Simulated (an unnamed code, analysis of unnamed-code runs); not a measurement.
# Au_K in KPF6 (R-3), charge 0

How does the lattice of KPF6 (R-3) respond to Au_K at charge 0, and which states lie at the filling edge? The model is a cell of 64 host atoms with 1 K taken out and 1 Au put in.

Program: the unnamed code. Level of theory: plane-wave PAW DFT, PBEsol; relaxation and single points of a defect supercell. Results are calculated unless marked as measured.

## Step 1: Set-up

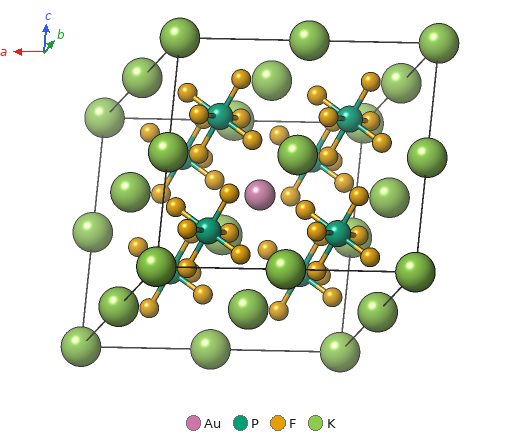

Start, viewed from a free direction; gold pink, phosphorus teal, fluorine orange, potassium green. Some periodic images of atoms are drawn too.

The cell holds 64 atoms: 1 Au, 8 P, 48 F and 7 K. Cell: a = 9.659 Å, b = 9.659 Å, c = 9.659 Å, α = 98.2°, β = 98.2°, γ = 98.2°. It derives from KPF6 (space group R-3). Nearest the centre at fractional (0.250, 0.250, 0.250): Au1 at 0.00 Å, F5 at 2.90 Å, F7 at 2.90 Å, F3 at 2.90 Å, F6 at 2.90 Å, F8 at 2.90 Å, F4 at 2.90 Å, F12 at 2.91 Å.

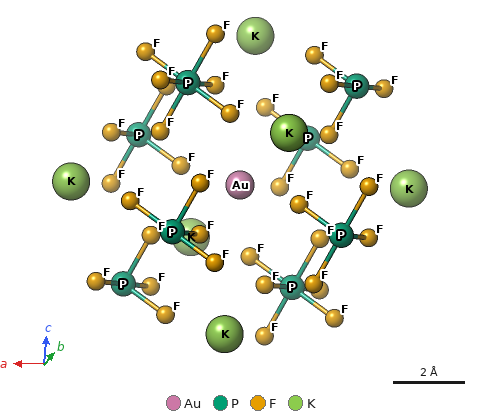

The atoms within 5 Å of the centre.

As a file:

```xyz
64
Lattice="7.2998 4.2145 4.7159 -7.2998 4.2145 4.7159 0.0000 -8.4291 4.7159" Properties=species:S:1:pos:R:3 pbc="T T T"
Au    0.0000    0.0000    3.5369
P     0.0000    0.0000    0.0000
F    -2.4672    1.5152    3.3035
F    -0.0786   -2.8943    3.3035
F    -2.5458   -1.3791    3.7703
F     0.0786    2.8943    3.7703
F     2.4672   -1.5152    3.7703
F     2.5458    1.3791    3.3035
K     0.0000   -4.2145    5.8948
P     0.0000   -4.2145    2.3579
F    -2.4672   -2.6993    5.6615
F    -0.0786   -7.1088    5.6615
F    -2.5458   -5.5936    6.1282
F     0.0786   -1.3202    6.1282
F     2.4672   -5.7298    6.1282
F     2.5458   -2.8355    5.6615
K    -3.6499    2.1073    5.8948
P    -3.6499    2.1073    2.3579
F    -6.1171    3.6225    5.6615
F    -3.7285   -0.7870    5.6615
F    -6.1957    0.7282    6.1282
F    -3.5713    5.0016    6.1282
F    -1.1827    0.5921    6.1282
F    -1.1041    3.4864    5.6615
K    -3.6499   -2.1073    8.2528
P    -3.6499   -2.1073    4.7159
F    -6.1171   -0.5921    8.0194
F    -3.7285   -5.0016    8.0194
F    -6.1957   -3.4864    8.4861
F    -3.5713    0.7870    8.4861
F    -1.1827   -3.6225    8.4861
F    -1.1041   -0.7282    8.0194
K     3.6499    2.1073    5.8948
P     3.6499    2.1073    2.3579
F     1.1827    3.6225    5.6615
F     3.5713   -0.7870    5.6615
F     1.1041    0.7282    6.1282
F     3.7285    5.0016    6.1282
F     6.1171    0.5921    6.1282
F     6.1957    3.4864    5.6615
K     3.6499   -2.1073    8.2528
P     3.6499   -2.1073    4.7159
F     1.1827   -0.5921    8.0194
F     3.5713   -5.0016    8.0194
F     1.1041   -3.4864    8.4861
F     3.7285    0.7870    8.4861
F     6.1171   -3.6225    8.4861
F     6.1957   -0.7282    8.0194
K     0.0000    4.2145    8.2528
P     0.0000    4.2145    4.7159
F    -2.4672    5.7298    8.0194
F    -0.0786    1.3202    8.0194
F    -2.5458    2.8355    8.4861
F     0.0786    7.1088    8.4861
F     2.4672    2.6993    8.4861
F     2.5458    5.5936    8.0194
K     0.0000    0.0000   10.6107
P     0.0000    0.0000    7.0738
F    -2.4672    1.5152   10.3773
F    -0.0786   -2.8943   10.3773
F    -2.5458   -1.3791   10.8440
F     0.0786    2.8943   10.8440
F     2.4672   -1.5152   10.8440
F     2.5458    1.3791   10.3773
```

Screening for the image-charge correction: ε∞ = (1.89, 1.89, 1.92), ε0 = (7.50, 7.50, 5.15), computed on the host (DFPT, PBEsol).

The cell's shortest repeat is 9.7 Å.

## Step 2: Geometry, PBEsol

Each atom starts 0.05 Å or so off its site in a random direction: a symmetric start keeps its symmetry, and would miss off-centre moves and Jahn–Teller distortions. Forces are taken at the zone centre alone.

q0.relax_smeared/input.yaml reads:

```yaml
crystal:
  lattice:
    - [3.64990404, 2.10727308, 2.35793109]
    - [-3.64990404, 2.10727308, 2.35793109]
    - [0.0, -4.21454616, 2.35793109]
  atoms:
    - { symbol: K, position: [0.5, 0.5, 0.5] }
    - { symbol: P, position: [0.0, 0.0, 0.0] }
    - { symbol: F, position: [0.24886414, 0.92483747, 0.22733044] }
    - { symbol: F, position: [0.22733044, 0.24886414, 0.92483747] }
    - { symbol: F, position: [0.07516253, 0.77266956, 0.75113586] }
    - { symbol: F, position: [0.77266956, 0.75113586, 0.07516253] }
    - { symbol: F, position: [0.75113586, 0.07516253, 0.77266956] }
    - { symbol: F, position: [0.92483747, 0.22733044, 0.24886414] }
  supercell: [2, 2, 2]
  defects: [{ substitution: { at: 0, symbol: Au } }]
basis:
  ecutwfc: 420
  xc_grid: 2
hamiltonian:
  xc: pbesol
  pseudopotentials: { kind: paw, paw: { folder: soft_1 }, xc_functional: pbe }
kpoints:
  mp_grid: { grid: [1, 1, 1] }
scf:
  occupations: { method: fermi_dirac, width: 0.01 }
  max_iter: 80
output:
  forces: true
  charged_corrections: { epsilon: [1.89, 1.89, 1.92], static_epsilon: [7.5, 7.5, 5.15] }
relax:
  f_tol: 0.01
  max_steps: 80
  random_displacement: { amplitude: 0.05, seed: 2435 }
checkpoint:
  write: "../q0.relax_smeared.run"
  compress: false
  write_wavefunctions: true
  write_every: 100000
```

Command:

```
$ dft run input.yaml --threads 4 --pin off --max-ram 11304MiB --backend cpu --events-out ev --progress --plain --runs-dir out
```

Numbers of over 12 decimals in the logs are rounded to 6 here.

Output:

```text
[... repeated set-up lines and file paths are left out, and long positions are rounded to six places ...]
Engine: dft, aarch64-unknown-linux-gnu
Pseudopotentials: kind: paw
Pseudopotential: Au, paw, valence charge 19, recommended cutoff 420 eV (normal), soft_1/Au.paw
Pseudopotential: P, paw, valence charge 5, recommended cutoff 420 eV (normal), soft_1/P.paw
Pseudopotential: F, paw, valence charge 7, recommended cutoff 420 eV (normal), soft_1/F.paw
Pseudopotential: K, paw, valence charge 9, recommended cutoff 420 eV (normal), soft_1/K.paw
Functional definition: PBEsol
  exchange = pbesol_x
  correlation = pbesol_c
Crystal: 64 atoms, lattice volume = 870.512 Å³
Basis set: ecut = 420 eV, 16965 PW (Γ), exchange–correlation on 144×144×144 points (8 copies of the dense FFT grid, shifted against one another)
Bands: 293, of which v1, the nominal top of the filled ones, is band 229 counted from 1 (228 counted from 0)
Symmetry: 1 space group operations
k-points: 1
Non-local potential: Au, projectors of the file, l = 0: 3, l = 1: 2, l = 2: 2, l = 3: 1
Non-local potential: P, projectors of the file, l = 0: 2, l = 1: 2, l = 2: 1
Non-local potential: F, projectors of the file, l = 0: 2, l = 1: 2, l = 2: 1
Non-local potential: K, projectors of the file, l = 0: 3, l = 1: 2, l = 2: 2
PAW form: soft (Blöchl's): semilocal exchange-correlation on the pseudo side does not see the compensation charge
PAW frozen core: Au, regenerated for the run's functional, and the local potential with it (the file was generated under x = pbe(κ = 0.804, μ = 0.219515), c = pbe(β = 0.066725))
PAW frozen core: P, regenerated for the run's functional, and the local potential with it (the file was generated under x = pbe(κ = 0.804, μ = 0.219515), c = pbe(β = 0.066725))
PAW frozen core: F, regenerated for the run's functional, and the local potential with it (the file was generated under x = pbe(κ = 0.804, μ = 0.219515), c = pbe(β = 0.066725))
PAW frozen core: K, regenerated for the run's functional, and the local potential with it (the file was generated under x = pbe(κ = 0.804, μ = 0.219515), c = pbe(β = 0.066725))
PAW one-centre angular grid: Au, 590 points (default); XC on 64 Gauss nodes
PAW one-centre angular grid: P, 110 points (default); XC on 64 Gauss nodes
PAW one-centre angular grid: F, 110 points (default); XC on 64 Gauss nodes
PAW one-centre angular grid: K, 110 points (default); XC on 64 Gauss nodes
Initial density: superposition of atomic densities (chi_scale 0.1, normalization cell, long waves kept (reshape's long-wave potential 0.05 eV rms))
Initial wavefunctions: pseudopotential atomic-orbital guess
Functional: x = pbesol(κ = 0.804, μ = 0.123457), c = pbesol(β = 0.046)
SCF iter   1: F=—  HF=-68031.752418 eV  |F-HF|=—  |Δ(HF+E_count)|=         —  Δρ=7.49e-2  dr2=6.74e1  ethr=3.10e-3  ⟨swp⟩=8.0  Hψ=1437  notcnv=0  defer=23
preconditioner: auto → Resta (q_TF=auto, 2.451 Å⁻¹)  ε∞=3.5  [insulator: Δε(μ)=1.202 eV  Ē_g=16.488 eV  σ=0.010 eV  W_gap=1.00  n_scr=212 (ndim 8)  ℏωp=26.3 eV  f_vac=0.087  D(μ)=0.00/eV (n_scr^D=0)  ε∞_Penn≈3.5]
SCF iter   2: F=—  HF=-68009.769804 eV  |F-HF|=—  |Δ(HF+E_count)|=    2.20e1  Δρ=3.54e-2  dr2=1.65e1  ethr=3.10e-3  ⟨swp⟩=4.0  Hψ=581  notcnv=0  defer=59
SCF iter   3: F=—  HF=-68002.671326 eV  |F-HF|=—  |Δ(HF+E_count)|=    7.10e0  Δρ=1.07e-2  dr2=1.54e0  ethr=3.10e-3  ⟨swp⟩=4.0  Hψ=574  notcnv=0  defer=59
SCF iter   4: F=—  HF=-68002.136065 eV  |F-HF|=—  |Δ(HF+E_count)|=   5.35e-1  Δρ=7.99e-3  dr2=3.96e-1  ethr=3.36e-4  ⟨swp⟩=3.0  Hψ=533  notcnv=0  defer=59
SCF iter   5: F=—  HF=-68002.047570 eV  |F-HF|=—  |Δ(HF+E_count)|=   8.85e-2  Δρ=2.95e-3  dr2=5.18e-2  ethr=8.64e-5  ⟨swp⟩=3.0  Hψ=516  notcnv=0  defer=59
SCF iter   6: F=—  HF=-68002.046605 eV  |F-HF|=—  |Δ(HF+E_count)|=   9.65e-4  Δρ=7.14e-4  dr2=3.70e-3  ethr=1.13e-5  ⟨swp⟩=4.0  Hψ=516  notcnv=0  defer=59
SCF iter   7: F=—  HF=-68002.049356 eV  |F-HF|=—  |Δ(HF+E_count)|=   2.75e-3  Δρ=3.76e-4  dr2=7.96e-4  ethr=8.07e-7  ⟨swp⟩=2.0  Hψ=570  notcnv=0  defer=59
SCF iter   8: F=—  HF=-68002.051350 eV  |F-HF|=—  |Δ(HF+E_count)|=   1.99e-3  Δρ=9.09e-5  dr2=5.36e-5  ethr=1.74e-7  ⟨swp⟩=3.0  Hψ=480  notcnv=0  defer=59
SCF iter   9: F=—  HF=-68002.051411 eV  |F-HF|=—  |Δ(HF+E_count)|=   6.09e-5  Δρ=3.76e-5  dr2=8.47e-6  ethr=1.17e-8  ⟨swp⟩=3.0  Hψ=528  notcnv=0  defer=59
SCF iter  10: F=-68002.051414 eV  HF=-68002.051415 eV  |F-HF|=7.13e-7  |Δ(HF+E_count)|=   3.86e-6  Δρ=1.82e-5  dr2=1.91e-6  ethr=5.46e-10  ⟨swp⟩=6.0  Hψ=1093  notcnv=0
SCF 1 converged in 10 iterations: F = -68002.051414 eV  dr2 = 1.91e-6
  greatest PAW one-centre occupation: 1.000 electrons in one spin orbital (limit 2), on the Au atom at site 0 (counted from 0), in its partial waves of l = 0
relax step   1: F+E_penalty+E_count = -68002.05141431 eV  Δ(F+E_penalty+E_count) = +0.000e0 eV  max|allowed force component| = 3.592e0 eV/Å  Δτ_max = 0.0000 Å  (10 SCF iters, dr2 threshold 2.50e-6 eV, accepted)
[... the SCF cycles and remarks between the steps are left out from here to the last step ...]
relax step   2: F+E_penalty+E_count = -68002.80594583 eV  Δ(F+E_penalty+E_count) = -7.545e-1 eV  max|allowed force component| = 2.475e0 eV/Å  Δτ_max = 0.1911 Å  (7 SCF iters, dr2 threshold 1.00e-4 eV, accepted)
relax step   3: F+E_penalty+E_count = -68003.27978958 eV  Δ(F+E_penalty+E_count) = -4.738e-1 eV  max|allowed force component| = 9.892e-1 eV/Å  Δτ_max = 0.1621 Å  (7 SCF iters, dr2 threshold 1.00e-4 eV, accepted)
relax step   4: F+E_penalty+E_count = -68003.43452572 eV  Δ(F+E_penalty+E_count) = -1.547e-1 eV  max|allowed force component| = 1.174e-1 eV/Å  Δτ_max = 0.2000 Å  (7 SCF iters, dr2 threshold 1.00e-4 eV, accepted)
relax step   5: F+E_penalty+E_count = -68003.44121899 eV  Δ(F+E_penalty+E_count) = -6.693e-3 eV  max|allowed force component| = 1.516e-1 eV/Å  Δτ_max = 0.0474 Å  (7 SCF iters, dr2 threshold 8.62e-7 eV, accepted)
relax step   6: F+E_penalty+E_count = -68003.44650555 eV  Δ(F+E_penalty+E_count) = -5.287e-3 eV  max|allowed force component| = 8.558e-2 eV/Å  Δτ_max = 0.0781 Å  (6 SCF iters, dr2 threshold 1.44e-6 eV, accepted)
relax step   7: F+E_penalty+E_count = -68003.45258796 eV  Δ(F+E_penalty+E_count) = -6.082e-3 eV  max|allowed force component| = 1.672e-1 eV/Å  Δτ_max = 0.1955 Å  (8 SCF iters, dr2 threshold 2.33e-6 eV, accepted)
relax step   8: F+E_penalty+E_count = -68003.46326988 eV  Δ(F+E_penalty+E_count) = -1.068e-2 eV  max|allowed force component| = 1.227e-1 eV/Å  Δτ_max = 0.0815 Å  (6 SCF iters, dr2 threshold 8.91e-6 eV, accepted)
relax step   9: F+E_penalty+E_count = -68003.47614109 eV  Δ(F+E_penalty+E_count) = -1.287e-2 eV  max|allowed force component| = 1.658e-1 eV/Å  Δτ_max = 0.0922 Å  (6 SCF iters, dr2 threshold 8.11e-6 eV, accepted)
relax step  10: F+E_penalty+E_count = -68003.48044425 eV  Δ(F+E_penalty+E_count) = -4.303e-3 eV  max|allowed force component| = 2.317e-1 eV/Å  Δτ_max = 0.1599 Å  (7 SCF iters, dr2 threshold 1.48e-5 eV, accepted)
relax step  11: F+E_penalty+E_count = -68003.49659429 eV  Δ(F+E_penalty+E_count) = -1.615e-2 eV  max|allowed force component| = 2.052e-2 eV/Å  Δτ_max = 0.0628 Å  (5 SCF iters, dr2 threshold 5.37e-5 eV, accepted)
relax step  12: F+E_penalty+E_count = -68003.49659668 eV  Δ(F+E_penalty+E_count) = -2.393e-6 eV  max|allowed force component| = 2.135e-2 eV/Å  Δτ_max = 0.0000 Å  (4 SCF iters, accepted)
relax step  13: F+E_penalty+E_count = -68003.49740708 eV  Δ(F+E_penalty+E_count) = -8.104e-4 eV  max|allowed force component| = 1.836e-2 eV/Å  Δτ_max = 0.0253 Å  (7 SCF iters, accepted)
relax step  14: F+E_penalty+E_count = -68003.49480749 eV  Δ(F+E_penalty+E_count) = +2.600e-3 eV  max|allowed force component| = 2.802e-1 eV/Å  Δτ_max = 0.0081 Å  (6 SCF iters, dr2 threshold 2.50e-7 eV, rejected (line search))
relax step  15: F+E_penalty+E_count = -68003.49751629 eV  Δ(F+E_penalty+E_count) = -1.092e-4 eV  max|allowed force component| = 1.321e-2 eV/Å  Δτ_max = 0.0041 Å  (7 SCF iters, accepted)
SCF iter   1: F=—  HF=-68003.496177 eV  |F-HF|=—  |Δ(HF+E_count)|=         —  Δρ=2.42e-3  dr2=9.17e-3  ethr=6.20e-5  ⟨swp⟩=5.0  Hψ=809  notcnv=0  defer=55
SCF iter   2: F=—  HF=-68003.495600 eV  |F-HF|=—  |Δ(HF+E_count)|=   5.77e-4  Δρ=1.19e-3  dr2=1.94e-3  ethr=2.00e-6  ⟨swp⟩=2.0  Hψ=463  notcnv=0  defer=55
SCF iter   3: F=—  HF=-68003.495832 eV  |F-HF|=—  |Δ(HF+E_count)|=   2.32e-4  Δρ=1.97e-4  dr2=1.36e-4  ethr=4.24e-7  ⟨swp⟩=3.0  Hψ=472  notcnv=0  defer=55
SCF iter   4: F=—  HF=-68003.495809 eV  |F-HF|=—  |Δ(HF+E_count)|=   2.36e-5  Δρ=6.40e-5  dr2=1.68e-5  ethr=2.98e-8  ⟨swp⟩=3.0  Hψ=503  notcnv=0  defer=55
SCF iter   5: F=—  HF=-68003.497721 eV  |F-HF|=—  |Δ(HF+E_count)|=   1.91e-3  Δρ=1.36e-5  dr2=1.27e-6  ethr=3.67e-9  ⟨swp⟩=2.0  Hψ=455  notcnv=0  defer=55
SCF iter   6: F=—  HF=-68003.497722 eV  |F-HF|=—  |Δ(HF+E_count)|=   5.55e-7  Δρ=6.91e-6  dr2=2.88e-7  ethr=2.77e-10  ⟨swp⟩=2.0  Hψ=456  notcnv=0  defer=55
SCF iter   7: F=-68003.497722 eV  HF=-68003.497722 eV  |F-HF|=8.51e-9  |Δ(HF+E_count)|=   2.53e-8  Δρ=2.60e-6  dr2=4.22e-8  ethr=2.18e-11  ⟨swp⟩=6.0  Hψ=1039  notcnv=0
SCF 16 converged in 7 iterations: F = -68003.497722 eV  dr2 = 4.22e-8
relax step  16: F+E_penalty+E_count = -68003.49772185 eV  Δ(F+E_penalty+E_count) = -2.056e-4 eV  max|allowed force component| = 5.765e-3 eV/Å  Δτ_max = 0.0202 Å  (7 SCF iters, accepted)
NSCF: frozen V_eff on 1 k-points
the band table was solved once a step of the walk had ended and its energy, with any forces and stress, was formed, with the checks that follow a solve (1240 applications of the Hamiltonian). They found nothing against the state; [...]
SCF converged after 7 iterations
Free energy (F): -68003.497722 eV
Harris-Foulkes:  -68003.497722 eV  (|F-HF|=8.51e-9)
Internal energy: -68003.497722 eV  (E = F + TS)
E sigma→0 (E₀):  -68003.497722 eV
Fermi energy:    4.253560 eV
--- Per-component energies (eV) ---
  E_band       = -3808.047667
  E_kinetic    = 12508.698728
  E_local      = -40822.579892  (includes V_loc(G=0)·N_el)
  E_nonlocal   = 4614.853976
  E_hartree    = 15336.645015
  E_xc         = -5386.837565
  E_vxc        = -6621.625210  (∫ρ·V_xc dr)
  E_paw        = -28780.065914  (= ΣΔE_a)
  E_vpaw       = -4160.722393  (= ΣTr[D̂ρ^β])
  E_aug_tail   = 0.035202  (compensation charges beyond the density's cutoff)
  E_ewald      = -25477.718013
  E_core_change = 3.470741  (= ΣΔE_core)
  E_smearing   = -0.000000  (= −TS)
  E_closure    = -0.000000  (closes the sum)
  Σ components = -68003.497722   (vs F -68003.497722, Δ=0.00e0)
--- Forces (eV/Å), atoms counted from 1 ---
  atom   1  Au    -0.00279224    -0.00038420     0.00201476
  atom   2  P      0.00053993    -0.00214688     0.00566070
  atom   3  F     -0.00128952     0.00006704    -0.00319887
  atom   4  F     -0.00098086    -0.00440257    -0.00090050
  atom   5  F      0.00146927     0.00011784     0.00275919
  atom   6  F      0.00014937    -0.00029715     0.00001542
  atom   7  F     -0.00003828    -0.00066544    -0.00196333
  atom   8  F      0.00100551     0.00047376    -0.00090778
  [... 3 atoms left out ...]
  atom  12  F     -0.00126432    -0.00123963    -0.00231793
  [... 1 atom left out ...]
  atom  14  F     -0.00119202    -0.00044972    -0.00187760
  [... 4 atoms left out ...]
  atom  19  F     -0.00050747     0.00046033    -0.00183545
  [... 45 atoms left out ...]
  max |Σ_I F_I| component: 1.27e-4 eV/Å
--- Band table (eV) ---
  k-point 0: bands = ["-99.4605", "-51.1163", "-50.7667", "-50.7517", [... 285 left out ...] "13.5712", "13.6230", "13.9117", "13.9340"]
--- Relaxed structure (16 steps of the walk, 15 accepted, 0 SCFs on fresh bases) ---
  F+E_penalty+E_count = -68003.49772185 eV   max|allowed force component| = 5.765e-3 eV/Å
  atoms:
    - { symbol: Au, position: [0.218385, 0.246769, 0.286272] }
    - { symbol: P, position: [0.021084, 0.005481, 0.012302] }
    - { symbol: F, position: [0.126392, 0.468307, 0.115812] }
    - { symbol: F, position: [0.113256, 0.126220, 0.497463] }
    - { symbol: F, position: [0.007158, 0.385128, 0.373363] }
    - { symbol: F, position: [0.396921, 0.380286, 0.034623] }
    - { symbol: F, position: [0.370408, 0.027005, 0.384934] }
    - { symbol: F, position: [0.464321, 0.105373, 0.116086] }
    [... 3 atoms left out ...]
    - { symbol: F, position: [0.132916, 0.109760, 0.950583] }
    [... 1 atom left out ...]
    - { symbol: F, position: [0.368137, 0.348106, 0.477486] }
    [... 4 atoms left out ...]
    - { symbol: F, position: [0.149496, 0.957208, 0.109570] }
    [... 45 atoms left out ...]
```

Run time: 96 s. Hardware: 4 threads of Arm Neoverse V1, shared host; peak memory 1.1 GiB.

Step by step:

| step | energy less that of the first step (eV) | largest force component (eV/Å) |
| --- | --- | --- |
| 1 | 0.0000 | 3.5916 |
| 2 | -0.7545 | 2.4755 |
| 3 | -1.2284 | 0.9892 |
| 4 | -1.3831 | 0.1174 |
| 5 | -1.3898 | 0.1516 |
| 6 | -1.3951 | 0.0856 |
| 7 | -1.4012 | 0.1672 |
| 8 | -1.4119 | 0.1227 |
| 9 | -1.4247 | 0.1658 |
| 10 | -1.4290 | 0.2317 |
| 11 | -1.4452 | 0.0205 |
| 12 | -1.4452 | 0.0213 |
| 13 | -1.4460 | 0.0184 |
| 14 | -1.4434 | 0.2802 |
| 15 | -1.4461 | 0.0132 |
| 16 | -1.4463 | 0.0058 |

Relaxation step 14 was tried and not accepted.

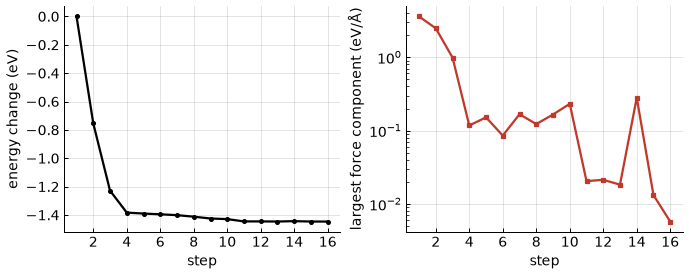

Energy and largest force along the relaxation.

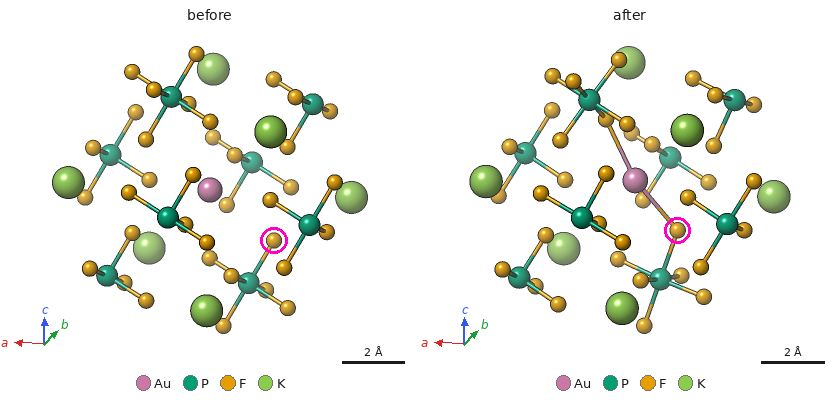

Before and after: the atoms that start within 5 Å of the centre. F40, which moves most, is ringed if it is among them.

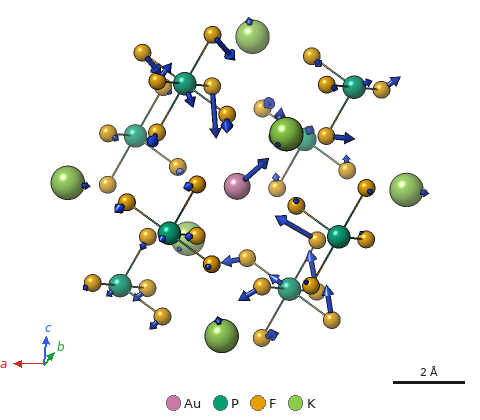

Displacements in the relaxation from the typed sites near the centre, exaggerated, the mean shift taken out; the longest in the cell stands for 0.60 Å.

The atoms that moved most (Å, from the sites as typed, ahead of the random displacement, the mean shift of all atoms taken out):

| atom | dx | dy | dz | length |
| --- | --- | --- | --- | --- |
| F40 | 0.235 | 0.192 | 0.519 | 0.601 |
| F14 | 0.064 | 0.322 | -0.497 | 0.595 |
| Au1 | -0.211 | -0.445 | 0.009 | 0.492 |
| F54 | -0.078 | -0.128 | 0.461 | 0.485 |
| F32 | -0.014 | -0.146 | -0.442 | 0.466 |
| F47 | -0.048 | -0.142 | 0.351 | 0.381 |
| F37 | -0.068 | 0.329 | 0.036 | 0.338 |
| F43 | -0.051 | -0.048 | -0.328 | 0.335 |

The largest force component ends at 0.0058 eV/Å, within the tolerance of 0.01 eV/Å. The energy fell by 1.45 eV, counted from the randomly displaced start.

Neighbours of Au1 at the end:

| atom | distance (Å) |
| --- | --- |
| F40 | 2.185 |
| F14 | 2.187 |
| F4 | 2.734 |
| F5 | 2.757 |
| F7 | 2.939 |
| F23 | 2.981 |
| F19 | 2.994 |
| F3 | 3.034 |

[end of part 1 of 2]

[Logs are printed without paths, hosts, clocks, repeated set-up lines and the standing remarks that a program may print on its own settings, such as how far it seeks lower states.]

[Hosts, paths, dates, database ids (printed as entryN), source tags and the programs' standing remarks are cut or masked in the printed files.]

[A defect's name tells the site on which it was built; relaxed atoms can leave that site.]

[For some hosts the program warned that the k-mesh of the response run may be too coarse for force constants and the static dielectric constant; such warnings are not shown here.]
